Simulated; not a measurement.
# RuN+ (singlet): correlated methods under varied settings

What do other methods and options give for RuN+ (singlet) at this geometry, and how long do they take?

Method: the settings change from run to run; program: unnamed code, Gaussian basis.

16 further runs of the same task are left out: 4 for a known fault of the program, 2 that didn't finish, 10 set aside as unsound or not needed.

### Step 1. The system

The geometry is a PBE0/def2-TZVP stationary point (not a proven minimum) of the parent state, kept for this charge and spin. No spin-orbit coupling is included. Elements past krypton take def2 core potentials.

2 atoms, charge 1, spin multiplicity 1.

Atoms are counted from 1 here; the program's logs count them from 0.

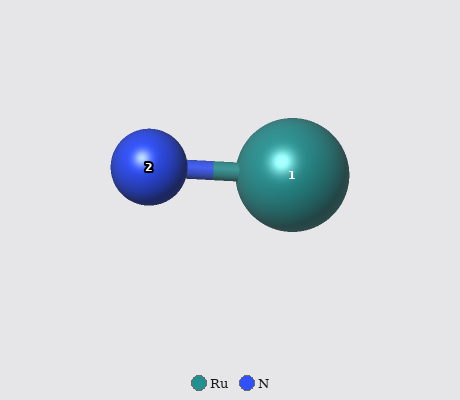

The geometry (ruthenium teal, nitrogen blue); atoms are numbered from 1 in the order of the file.

### Step 2. MP2 on RHF/def2-SVP

File in.yaml:

```yaml
crystal:
  periodic: [false, false, false]
  atoms:
    - {symbol: Ru, position_ang: [0.000000, 0.000000, 0.000000]}
    - {symbol: N, position_ang: [0.000000, 0.000000, 1.540800]}
basis:
  gaussian: {orbitals: def2-SVP}
total_charge: 1
magnetization: {spin_polarized: false}
hamiltonian: {pseudopotentials: {relativity: none}}
correlation: {method: mp2, electrons: all}
output: {forces: true}
```

Command:

```console
$ dft run in.yaml --threads 1 --pin off --events-out ev --progress --plain --max-ram 2393MiB
```

The program printed:

```text
Functional definition: HF
  name "HF"
  cite "Fock, Z. Phys. 61, 126 (1930) doi:10.1007/BF01340294"
  parent pbe
  exchange = exact_x
  correlation = 0
476 factors; integrals over basis functions are off by at most 9.6e-4 eV
mean field evaluation 1: about -4027.4160 eV, gradient 3.6e1 eV
mean field evaluation 2: about -4027.4336 eV, gradient 3.6e1 eV
mean field evaluation 4: about -4029.7197 eV, gradient 1.5e1 eV
mean field evaluation 8: about -4030.1363 eV, gradient 4.1e-1 eV
mean field evaluation 16: about -4025.6617 eV, gradient 5.2e-1 eV
mean field evaluation 32: about -4026.0066 eV, gradient 3.3e0 eV
mean field evaluation 64: about -4025.1291 eV, gradient 6.1e0 eV
mean field -4030.13754999 eV, -148.1048232367 hartree, gradient 1.6e-6 eV, S^2 0.000000; 6 other end points of the search recorded, 0 dependent functions left out; unrestricted orbitals would lower it
reference -4030.13754999 eV, -148.1048232367 hartree; 11, 11 occupied and 34, 34 virtual orbitals, 476 factors
second order -17.07624976 eV of doubles, -0.00000000 eV of singles
the calculation of the forces begins
Total energy: -4047.21379975 eV, -148.7323638408 hartree
Atom 0 at     0.000000     0.000000     0.000000 Å, force     0.000000    -0.000000    -5.530002 eV/Å
Atom 1 at     0.000000     0.000000     1.540800 Å, force    -0.000000     0.000000     5.530002 eV/Å
Dipole moment:    -0.000000    -0.000000    -0.411783 e Å
```

Run time: 0.81 s. Hardware: 1 thread of Arm Neoverse V2, shared host.

### Step 3. BCCD(T) on RHF/def2-SVP

Changes to in.yaml since step 2:

```diff
@@ -9,4 +9,2 @@
 magnetization: {spin_polarized: false}
-hamiltonian: {pseudopotentials: {relativity: none}}
-correlation: {method: mp2, electrons: all}
-output: {forces: true}
+correlation: {method: bccd_t, electrons: outside_noble_gas}
```

The command is unchanged.

The program printed:

```text
Functional definition: HF
  name "HF"
  cite "Fock, Z. Phys. 61, 126 (1930) doi:10.1007/BF01340294"
  parent pbe
  exchange = exact_x
  correlation = 0
476 factors; integrals over basis functions are off by at most 9.6e-4 eV
mean field evaluation 1: about -4027.4160 eV, gradient 3.6e1 eV
mean field evaluation 2: about -4027.4336 eV, gradient 3.6e1 eV
mean field evaluation 4: about -4029.7197 eV, gradient 1.5e1 eV
mean field evaluation 8: about -4030.1363 eV, gradient 4.1e-1 eV
mean field evaluation 16: about -4029.7029 eV, gradient 1.5e1 eV
mean field evaluation 32: about -4025.3996 eV, gradient 5.4e-1 eV
mean field evaluation 64: about -4025.6553 eV, gradient 5.1e-3 eV
mean field evaluation 96: about -4025.6553 eV, gradient 4.9e-4 eV
mean field evaluation 128: about -4019.0131 eV, gradient 5.7e1 eV
mean field evaluation 160: about -4025.6269 eV, gradient 2.4e0 eV
mean field evaluation 192: about -4025.4041 eV, gradient 3.9e-1 eV
mean field -4030.13754999 eV, -148.1048232367 hartree, gradient 1.6e-6 eV, S^2 0.000000; 6 other end points of the search recorded, 0 dependent functions left out; unrestricted orbitals would lower it
determinant -4030.13754999 eV, -148.1048232367 hartree, with singles and doubles -4041.07930065 eV, -148.5069251570 hartree
determinant -4025.65531322 eV, -147.9401040738 hartree, with singles and doubles -4034.87573972 eV, -148.2789484975 hartree
determinant -4025.40266006 eV, -147.9308192412 hartree, with singles and doubles -4035.96923177 eV, -148.3191335892 hartree
5 core orbitals not correlated: weight in the atoms' cores, before any rotation towards them, 0.989 or more for the frozen orbitals, at most 0.008 for the correlated occupied ones
reference -4030.13754999 eV, -148.1048232367 hartree; 6, 6 occupied and 34, 34 virtual orbitals, 476 factors
second order -12.85483640 eV of doubles, -0.00000000 eV of singles
cycle   1  -10.79919519 eV  change    1.4e-1 eV  update   3.3e-2
cycle   2  -10.84328853 eV  change   -4.4e-2 eV  update   3.3e-2
cycle   3  -10.86574098 eV  change   -2.2e-2 eV  update   3.1e-3
cycle   4  -10.85767740 eV  change    8.1e-3 eV  update   7.1e-4
cycle   5  -10.85877104 eV  change   -1.1e-3 eV  update   2.2e-4
cycle   6  -10.85900894 eV  change   -2.4e-4 eV  update   5.7e-5
cycle   7  -10.85910806 eV  change   -9.9e-5 eV  update   2.6e-5
cycle   8  -10.85913932 eV  change   -3.1e-5 eV  update   8.2e-6
cycle   9  -10.85914591 eV  change   -6.6e-6 eV  update   3.8e-6
perturbative correction -0.72004268 eV, -0.0264610803 hartree
WARN: the results are in doubt because among natural orbitals full CI differs from the method by -0.166 eV
Total energy: -4041.71673857 eV, -148.5303505684 hartree
In doubt: among natural orbitals full CI differs from the method by -0.166 eV
```

Wall time 1.4 s (1 thread of Arm Neoverse V2, shared host).

From the report: correlation -11.5792 eV; largest double amplitude 0.08. Mind the lines of doubt at the end of the log.

### Step 4. CCSD/def2-SVP

Changes to in.yaml since step 3:

```diff
@@ -8,3 +8,4 @@
 total_charge: 1
-magnetization: {spin_polarized: false}
-correlation: {method: bccd_t, electrons: outside_noble_gas}
+magnetization: {spin_polarized: true, initial_magnetization: 0}
+hamiltonian: {xc: {name: B3LYP}}
+correlation: {method: ccsd, electrons: valence, diis_vectors: 12}
```

Launched as before.

The program printed:

```text
Functional definition: B3LYP
  name "B3LYP"
  cite "Stephens, Devlin, Chabalowski & Frisch, J. Phys. Chem. 98, 11623 (1994) doi:10.1021/j100096a001"
  cite "Becke, Phys. Rev. A 38, 3098 (1988) doi:10.1103/PhysRevA.38.3098"
  cite "Lee, Yang & Parr, Phys. Rev. B 37, 785 (1988) doi:10.1103/PhysRevB.37.785"
  cite "Vosko, Wilk & Nusair, Can. J. Phys. 58, 1200 (1980) doi:10.1139/p80-159"
  parameter a0 = 0.2
  parameter ax = 0.72
  parameter ac = 0.81
  exchange = (1 - a0 - ax)*slater_x + ax*b88_x + a0*exact_x
  correlation = (1 - ac)*vwn_rpa_c + ac*lyp_c
476 factors; integrals over basis functions are off by at most 9.6e-4 eV
mean field evaluation 1: about -4054.4004 eV, gradient 4.0e1 eV
mean field evaluation 2: about -4054.4940 eV, gradient 3.9e1 eV
mean field evaluation 4: about -4050.1225 eV, gradient 5.3e1 eV
mean field evaluation 8: about -4060.9901 eV, gradient 3.0e-1 eV
mean field evaluation 16: about -4061.0004 eV, gradient 2.4e-5 eV
mean field evaluation 32: about -4060.9940 eV, gradient 3.9e-1 eV
mean field -4061.00044586 eV, -149.2390137404 hartree, gradient 2.1e-6 eV, S^2 0.000000; 6 other end points of the search recorded, 0 dependent functions left out
1 core orbitals not correlated: weight in the atoms' cores, before any rotation towards them, 1.000 or more for the frozen orbitals, at most 0.000 for the correlated occupied ones
reference -4029.73562406 eV, -148.0900527314 hartree; 10, 10 occupied and 34, 34 virtual orbitals, 476 factors
second order -18.01348996 eV of doubles, -0.31743273 eV of singles
cycle   1  -12.82622512 eV  change     5.5e0 eV  update   2.9e-1
cycle   2  -14.93338194 eV  change    -2.1e0 eV  update   1.7e-1
cycle   3  -14.98572948 eV  change   -5.2e-2 eV  update   2.0e-2
cycle   4  -14.99610567 eV  change   -1.0e-2 eV  update   1.0e-2
cycle   5  -15.01590563 eV  change   -2.0e-2 eV  update   3.1e-3
cycle   6  -15.01682702 eV  change   -9.2e-4 eV  update   8.7e-4
cycle   7  -15.01452721 eV  change    2.3e-3 eV  update   3.0e-4
cycle   8  -15.01446993 eV  change    5.7e-5 eV  update   1.2e-4
cycle   9  -15.01473162 eV  change   -2.6e-4 eV  update   4.1e-5
cycle  10  -15.01473776 eV  change   -6.1e-6 eV  update   2.1e-5
WARN: the results are in doubt because among natural orbitals full CI differs from the method by -0.243 eV
Total energy: -4044.75036182 eV, -148.6418341665 hartree
In doubt: among natural orbitals full CI differs from the method by -0.243 eV
```

Run time: 3.7 s. Hardware: 1 thread of Arm Neoverse V2, shared host.

From the report: ⟨S²⟩ of the determinant 0.000 (pure singlet: 0.00); correlation -15.0147 eV; T1 0.006; largest double amplitude 0.08. The orbitals are Kohn-Sham ones, so correlation energy and T1 don't compare with those on Hartree-Fock orbitals. The program marks this result as in doubt; its last lines say why.

### Step 5. MP2 on UHF/def2-SVP

Changes to in.yaml since step 4:

```diff
@@ -9,3 +9,3 @@
 magnetization: {spin_polarized: true, initial_magnetization: 0}
-hamiltonian: {xc: {name: B3LYP}}
-correlation: {method: ccsd, electrons: valence, diis_vectors: 12}
+correlation: {method: mp2, electrons: valence}
+output: {forces: true}
```

Launched as before.

The program printed:

```text
Functional definition: HF
  name "HF"
  cite "Fock, Z. Phys. 61, 126 (1930) doi:10.1007/BF01340294"
  parent pbe
  exchange = exact_x
  correlation = 0
476 factors; integrals over basis functions are off by at most 9.6e-4 eV
mean field evaluation 1: about -4027.2513 eV, gradient 2.5e1 eV
mean field evaluation 2: about -4027.4554 eV, gradient 2.5e1 eV
mean field evaluation 4: about -4029.7236 eV, gradient 1.0e1 eV
mean field evaluation 8: about -4030.1370 eV, gradient 1.2e-1 eV
mean field evaluation 16: about -4030.1510 eV, gradient 6.0e-1 eV
mean field evaluation 32: about -4030.6608 eV, gradient 4.0e-3 eV
mean field evaluation 64: about -4027.2956 eV, gradient 7.6e0 eV
mean field evaluation 96: about -4024.8416 eV, gradient 3.2e0 eV
mean field evaluation 128: about -4030.2267 eV, gradient 7.3e0 eV
mean field evaluation 160: about -4027.4509 eV, gradient 1.3e1 eV
mean field evaluation 192: about -4027.5739 eV, gradient 6.5e0 eV
mean field evaluation 224: about -4027.9004 eV, gradient 1.1e-6 eV
mean field evaluation 256: about -4029.8662 eV, gradient 3.7e0 eV
mean field evaluation 288: about -4030.6191 eV, gradient 3.9e-2 eV
mean field evaluation 320: about -4027.7996 eV, gradient 4.0e-2 eV
mean field evaluation 352: about -4030.6396 eV, gradient 7.0e-1 eV
mean field evaluation 384: about -4028.9916 eV, gradient 7.1e-1 eV
mean field evaluation 416: about -4030.1484 eV, gradient 7.0e-1 eV
mean field evaluation 448: about -4030.5594 eV, gradient 2.1e0 eV
mean field evaluation 480: about -4028.1738 eV, gradient 7.5e0 eV
mean field evaluation 512: about -4030.2700 eV, gradient 2.3e-1 eV
mean field evaluation 544: about -4030.2922 eV, gradient 3.8e-1 eV
mean field -4030.66079552 eV, -148.1240521554 hartree, gradient 2.8e-6 eV, S^2 1.128669; 35 other end points of the search recorded, 0 dependent functions left out
1 core orbitals not correlated: weight in the atoms' cores, before any rotation towards them, 1.000 or more for the frozen orbitals, at most 0.000 for the correlated occupied ones
reference -4030.66079552 eV, -148.1240521554 hartree; 10, 10 occupied and 34, 34 virtual orbitals, 476 factors
second order -12.99991906 eV of doubles, -0.00000000 eV of singles
the calculation of the forces begins
Total energy: -4043.66071458 eV, -148.6017903690 hartree
Atom 0 at     0.000000     0.000000     0.000000 Å, force     0.000000    -0.000000    23.256030 eV/Å
Atom 1 at     0.000000     0.000000     1.540800 Å, force    -0.000000     0.000000   -23.256030 eV/Å
Dipole moment:     0.000000    -0.000000    -0.783992 e Å
```

It took 4.5 s on 1 thread of Arm Neoverse V2, shared host.

From the report: ⟨S²⟩ of the determinant 1.129 (pure singlet: 0.00). The determinant is far from a pure spin state, so its energy mixes those of several spin states (harmless only where they are near-degenerate, as at dissociation).

### Step 6. CCSD on RHF/def2-TZVP

File in.yaml:

```yaml
crystal:
  periodic: [false, false, false]
  atoms:
    - {symbol: Ru, position_ang: [0.000000, 0.000000, 0.000000]}
    - {symbol: N, position_ang: [0.000000, 0.000000, 1.540800]}
basis:
  gaussian: {orbitals: def2-TZVP}
total_charge: 1
magnetization: {spin_polarized: false}
correlation: {method: ccsd, electrons: all, diis_vectors: 2}
scf: {lower_state_search: off}
```

Same command.

The program printed:

```text
Functional definition: HF
  name "HF"
  cite "Fock, Z. Phys. 61, 126 (1930) doi:10.1007/BF01340294"
  parent pbe
  exchange = exact_x
  correlation = 0
these checks for a lower state are left out or cut short: stability, starts, cluster_reference, orbital_swaps, neighbouring_geometries, increment
573 factors; integrals over basis functions are off by at most 7.0e-4 eV
mean field evaluation 1: about -4029.9055 eV, gradient 4.3e1 eV
mean field evaluation 2: about -4029.9244 eV, gradient 4.3e1 eV
mean field evaluation 4: about -4032.4322 eV, gradient 1.5e1 eV
mean field evaluation 8: about -4032.8053 eV, gradient 4.6e-1 eV
mean field -4032.80684673 eV, -148.2029180825 hartree, gradient 4.0e-6 eV, S^2 0.000000; 0 other end points of the search recorded, 0 dependent functions left out
reference -4032.80684673 eV, -148.2029180825 hartree; 11, 11 occupied and 60, 60 virtual orbitals, 573 factors
second order -20.84843760 eV of doubles, -0.00000000 eV of singles
cycle   1  -16.29066675 eV  change     4.6e0 eV  update   2.6e-1
cycle   2  -18.06615292 eV  change    -1.8e0 eV  update   1.5e-1
cycle   3  -18.19684159 eV  change   -1.3e-1 eV  update   2.2e-2
cycle   4  -18.17031728 eV  change    2.7e-2 eV  update   1.0e-2
cycle   5  -18.25303236 eV  change   -8.3e-2 eV  update   6.3e-3
cycle   6  -18.21760371 eV  change    3.5e-2 eV  update   2.6e-3
cycle   7  -18.23009922 eV  change   -1.2e-2 eV  update   1.5e-3
cycle   8  -18.23413190 eV  change   -4.0e-3 eV  update   4.9e-4
cycle   9  -18.23170583 eV  change    2.4e-3 eV  update   2.8e-4
cycle  10  -18.23336873 eV  change   -1.7e-3 eV  update   1.4e-4
cycle  11  -18.23267463 eV  change    6.9e-4 eV  update   6.5e-5
cycle  12  -18.23284210 eV  change   -1.7e-4 eV  update   3.6e-5
cycle  13  -18.23296920 eV  change   -1.3e-4 eV  update   1.4e-5
cycle  14  -18.23287088 eV  change    9.8e-5 eV  update   8.7e-6
cycle  15  -18.23291256 eV  change   -4.2e-5 eV  update   5.0e-6
cycle  16  -18.23289873 eV  change    1.4e-5 eV  update   2.5e-6
Total energy: -4051.03974545 eV, -148.8729647520 hartree
Checks for a lower state left out: stability, starts, cluster_reference, orbital_swaps, neighbouring_geometries, increment
```

Wall time 1.4 s (1 thread of Arm Neoverse V2, shared host).

From the report: correlation -18.2329 eV; T1 0.017; largest double amplitude 0.07.

### Step 7. BCCD(T)/def2-SVP

File in.yaml:

```yaml
crystal:
  periodic: [false, false, false]
  atoms:
    - {symbol: Ru, position_ang: [0.000000, 0.000000, 0.000000]}
    - {symbol: N, position_ang: [0.000000, 0.000000, 1.540800]}
basis:
  gaussian: {orbitals: def2-SVP}
total_charge: 1
magnetization: {spin_polarized: true, initial_magnetization: 0}
hamiltonian: {xc: {name: PBE0}}
correlation: {method: bccd_t, electrons: outside_noble_gas}
accuracy: high
```

Launched as before.

The program printed:

```text
Functional definition: PBE0
  name "PBE0"
  cite "Adamo & Barone, J. Chem. Phys. 110, 6158 (1999) doi:10.1063/1.478522"
  cite "Perdew, Burke & Ernzerhof, Phys. Rev. Lett. 77, 3865 (1996) doi:10.1103/PhysRevLett.77.3865"
  parent pbe
  parameter a = 0.25
  parameter kappa = 0.804
  parameter beta = 0.06672455060314922
  exchange = (1 - a)*pbe_x(kappa = kappa, mu = beta*pi^2/3) + a*exact_x
  correlation = pbe_c(beta = beta)
896 factors; integrals over basis functions are off by at most 3.3e-9 eV
mean field evaluation 1: about -4052.5823 eV, gradient 3.5e1 eV
mean field evaluation 2: about -4052.6964 eV, gradient 3.5e1 eV
mean field evaluation 4: about -4050.3988 eV, gradient 4.5e1 eV
mean field evaluation 8: about -4058.0149 eV, gradient 7.5e-1 eV
mean field evaluation 16: about -4058.0170 eV, gradient 5.2e-6 eV
mean field evaluation 32: about -4057.9709 eV, gradient 9.5e-1 eV
mean field -4058.01701210 eV, -149.1293745720 hartree, gradient 1.2e-8 eV, S^2 0.000000; 6 other end points of the search recorded, 0 dependent functions left out
5 core orbitals not correlated: weight in the atoms' cores, before any rotation towards them, 0.989 or more for the frozen orbitals, at most 0.008 for the correlated occupied ones
reference -4029.83766409 eV, -148.0938026331 hartree; 6, 6 occupied and 34, 34 virtual orbitals, 896 factors
second order -13.69172723 eV of doubles, -0.19116084 eV of singles
cycle   1  -9.23375491 eV  change     4.6e0 eV  update   2.7e-1
cycle   2  -10.91269412 eV  change    -1.7e0 eV  update   1.8e-1
cycle   3  -11.10585787 eV  change   -1.9e-1 eV  update   6.5e-2
cycle   4  -11.10177628 eV  change    4.1e-3 eV  update   1.4e-2
cycle   5  -11.13103166 eV  change   -2.9e-2 eV  update   5.8e-3
cycle   6  -11.13920769 eV  change   -8.2e-3 eV  update   1.5e-3
cycle   7  -11.13507598 eV  change    4.1e-3 eV  update   7.0e-4
cycle   8  -11.13451506 eV  change    5.6e-4 eV  update   1.7e-4
cycle   9  -11.13483738 eV  change   -3.2e-4 eV  update   5.7e-5
cycle  10  -11.13487838 eV  change   -4.1e-5 eV  update   1.9e-5
cycle  11  -11.13485524 eV  change    2.3e-5 eV  update   7.4e-6
cycle  12  -11.13486031 eV  change   -5.1e-6 eV  update   3.0e-6
cycle  13  -11.13485524 eV  change    5.1e-6 eV  update   1.3e-6
cycle  14  -11.13485802 eV  change   -2.8e-6 eV  update   6.4e-7
cycle  15  -11.13485719 eV  change    8.4e-7 eV  update   2.2e-7
cycle  16  -11.13485704 eV  change    1.5e-7 eV  update   9.7e-8
cycle  17  -11.13485586 eV  change    1.2e-6 eV  update   1.9e-7
cycle  18  -11.13485618 eV  change   -3.2e-7 eV  update   8.5e-8
cycle  19  -11.13485594 eV  change    2.4e-7 eV  update   4.0e-8
cycle  20  -11.13485597 eV  change   -2.5e-8 eV  update   1.3e-8
cycle  21  -11.13485595 eV  change    2.2e-8 eV  update   4.6e-9
cycle  22  -11.13485595 eV  change   -2.1e-9 eV  update   1.5e-9
cycle  23  -11.13485595 eV  change    2.1e-9 eV  update  5.8e-10
cycle  24  -11.13485595 eV  change   5.3e-10 eV  update  2.1e-10
perturbative correction -0.72610172 eV, -0.0266837460 hartree
WARN: the results are in doubt because among natural orbitals full CI differs from the method by -0.194 eV
Total energy: -4041.69862175 eV, -148.5296847876 hartree
In doubt: among natural orbitals full CI differs from the method by -0.194 eV
```

Run time: 11 s. Hardware: 1 thread of Arm Neoverse V2, shared host.

From the report: ⟨S²⟩ of the determinant 0.000 (pure singlet: 0.00); correlation -11.8610 eV; largest double amplitude 0.08. The program marks this result as in doubt; its last lines say why.

[end of part 1 of 2]
